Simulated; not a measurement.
```
Os Hf
1.0
     3.21005    0.00000    0.00000
     0.00000    3.21005    0.00000
     0.00000    0.00000    3.21005
Os Hf
1 1
Cartesian
  1.6050 1.6050 1.6050
  0.0000 0.0000 0.0000
```

Space group Pm-3m; computed pressure about 8 GPa in this cell; computed without spin polarisation.

All numbers below come from DFT, PAW plane waves, r2SCAN.

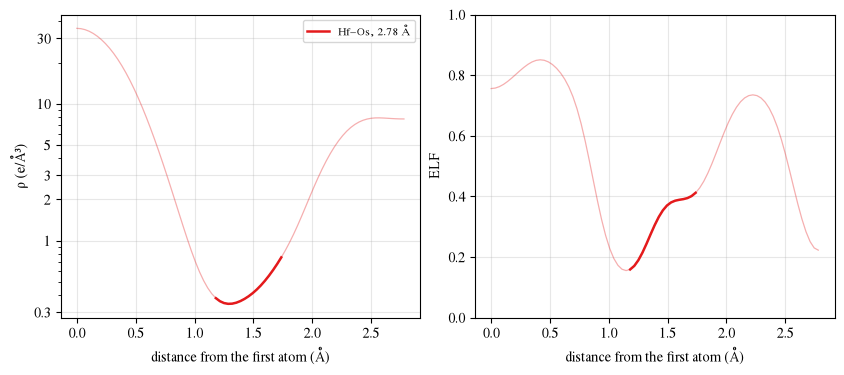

HfOs. Valence electron density and electron localisation function along straight lines between neighbouring atoms. Thin, pale parts lie inside the atomic spheres.

Core electrons are frozen (PAW), and the valence fields are smoothed inside the atomic spheres.

What can be read from the curves?

Hf–Os (2.78 Å): ρ at the midpoint is about 0.36 e/Å³; the ELF is about 0.30 at the midpoint.

Timing: the run behind this (2 atoms in its input) took 20 s on 2 threads (processor not recorded). The program was a development build.
